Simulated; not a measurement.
# LuH₂: Eliashberg function

LuH₂ (space group Fm3̄m, No. 225), a = 4.958 Å. Computed with PBEsol: phonons by linear response on 3 × 3 × 3 wavevectors and couplings interpolated to a 16 × 16 × 16 mesh, at the computed lattice constants.

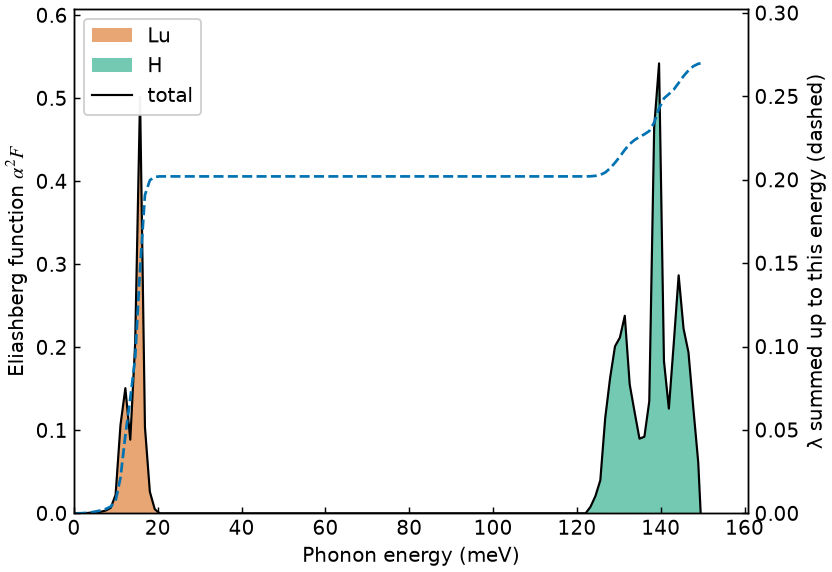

α²F counts the phonons at each energy, weighted by how strongly they scatter electrons at the Fermi level; λ is twice the integral of α²F(ω)/ω. The dashed line ends at λ = 0.27. Phonons under 15.5 meV supply half of it. Lu accounts for 75 % of λ. The logarithmic mean of the phonon energies, weighted by the coupling, is 24.8 meV. The density of states at the Fermi level is 0.29 per eV, spin and cell. Halving the mesh of the coupling within this run changes λ by 2 %, so it is settled no better than that.

Run time: 2.6 min on 4 threads of Arm Neoverse V1, shared host (DFPT phonons and electron-phonon coupling, PBEsol, LuH2, 3 atoms, k-mesh 9×9×9, cutoff 420 eV, q-mesh 3×3×3, dense mesh 16×16×16).
